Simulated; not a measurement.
# Relaxation around a Ga vacancy in Ga₂O₃

A Ga vacancy in Ga₂O₃, a crystal with space group C2/m: neutral, in a supercell of 119 atoms whose total spin moment was set to 1 μB. The atoms were relaxed with r²SCAN.

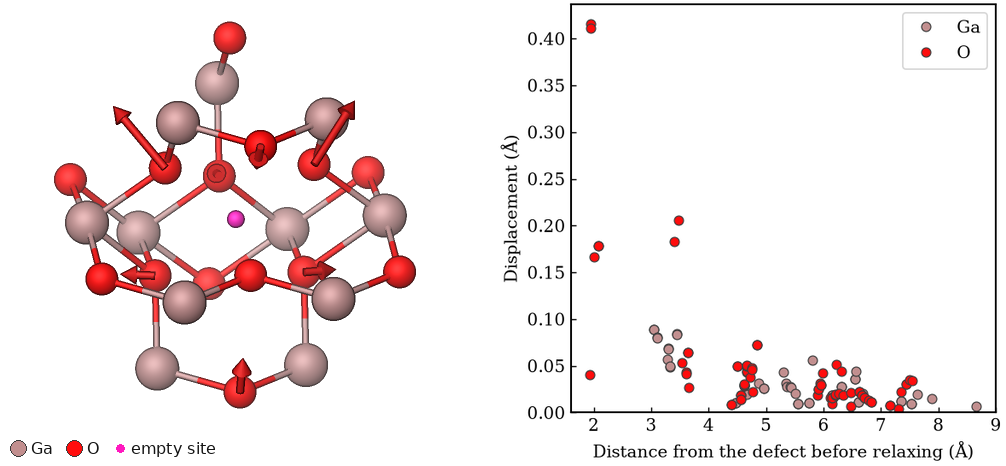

Left: the surroundings of the defect before relaxing, with arrows 4 times as long as the displacements. Right: how far each atom moves.

The nearest neighbours of the empty site are six O. Their distance from it grows from 2.00 to 2.19 Å on average. The largest displacement is 0.42 Å; beyond 4.6 Å, half the shortest distance between a defect and its periodic image, no atom moves by more than 0.08 Å.

Measured cost: 42 s on 1 × NVIDIA GB200 (shared by up to 2 runs) with 32 threads of Arm Neoverse V2, shared host (relaxation of atoms, r2SCAN, spin-polarised, Ga47O72, 119 atoms, k-mesh 1×1×1, cutoff 500 eV).
